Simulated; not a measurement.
**Single-point calculation, with input and output: Nb2N2**

System: Nb2N2, multiplicity 5.
Method: UKS PBE-D4/def2-TZVP.

The geometry comes from this level: r2SCAN-D4/def2-TZVP.

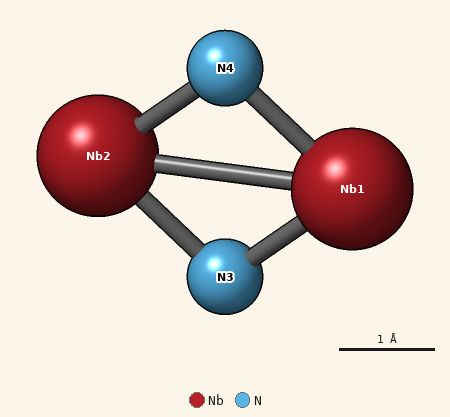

Fig. 1: The structure as given in the input (ball-and-stick view, seen at a tilt; atoms are numbered from 1 in the order of the input). Sticks mark near contacts. Bond lengths as drawn: Nb–Nb 2.77 Å and N–Nb 1.87 Å.

### Key numbers

```json
{"quantity": "outcome", "value": "converged"}
{"quantity": "total energy", "value": "−6079.9450 eV"}
{"quantity": "mean-field energy", "value": "−6079.7760 eV"}
{"quantity": "dispersion energy", "value": "−0.1691 eV"}
{"quantity": "⟨S²⟩", "value": "6.049"}
{"quantity": "SCF solution under orbital rotations", "value": "stable"}
{"quantity": "HOMO (either spin)", "value": "−3.34 eV"}
{"quantity": "LUMO (either spin)", "value": "−2.85 eV"}
{"quantity": "hardware", "value": "4 threads of Arm Neoverse V1, 23 GiB of memory available, shared host"}
{"quantity": "wall time", "value": "3.7 s (CPU time 13 s)"}
{"quantity": "peak memory", "value": "0.22 GiB"}
```

### Input
```yaml
crystal:
  periodic: [false, false, false]
  atoms:
    - {symbol: Nb, position_ang: [1.336260, -0.005790, 0.365578]}
    - {symbol: Nb, position_ang: [-1.336254, 0.005790, -0.365583]}
    - {symbol: N, position_ang: [0.008087, 1.259414, -0.009639]}
    - {symbol: N, position_ang: [-0.008082, -1.259414, 0.009634]}
basis:
  gaussian: {orbitals: def2-TZVP, initial_orbitals: start.molden}
magnetization: {spin_polarized: true, initial_magnetization: 4}
hamiltonian: {xc: pbe, dispersion: d4}
scf: {omitted_lower_state_checks: [starts]}
output: {orbitals: {seedname: orbitals}}
```

Launched with:
```bash
dft run in.yaml --threads 4 --pin off --events-out ev --progress --plain --max-ram 3916MiB
```

### What the program printed
```
Functional definition: PBE
  name "PBE"
  cite "Perdew, Burke & Ernzerhof, Phys. Rev. Lett. 77, 3865 (1996) doi:10.1103/PhysRevLett.77.3865"
  parent pbe
  parameter kappa = 0.804
  parameter beta = 0.06672455060314922
  exchange = pbe_x(kappa = kappa, mu = beta*pi^2/3)
  correlation = pbe_c(beta = beta)
these checks for a lower state are left out or cut short: starts
946 factors; their error is unknown
mean field evaluation 1: about -6079.6128 eV, gradient 5.5e0 eV
mean field evaluation 2: about -6079.7767 eV, gradient 2.7e-1 eV
mean field evaluation 4: about -6079.7759 eV, gradient 3.7e-2 eV
mean field evaluation 8: about -6079.7759 eV, gradient 1.8e-5 eV
mean field evaluation 16: about -6079.7759 eV, gradient 8.3e-7 eV
mean field -6079.77590166 eV, -223.4276433660 hartree, gradient 8.3e-7 eV, S^2 6.049386; 0 other end points of the search recorded, 0 dependent functions left out
reference -6079.77595185 eV, -223.4276452102 hartree; 22, 18 occupied and 120, 124 virtual orbitals, 946 factors
Total energy: -6079.94502429 eV, -223.4338585080 hartree
Checks for a lower state left out: starts
```

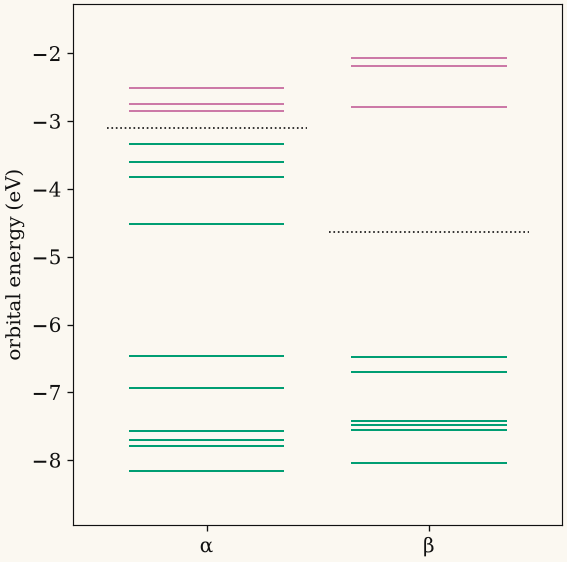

Fig. 2: Orbital energies near the frontier for α and β spins; the dotted line parts filled from empty levels, and levels within 0.02 eV of each other stand side by side. α: highest filled −3.34 eV, lowest empty −2.85 eV, 0.49 eV apart; β: highest filled −6.48 eV, lowest empty −2.79 eV, 3.69 eV apart.
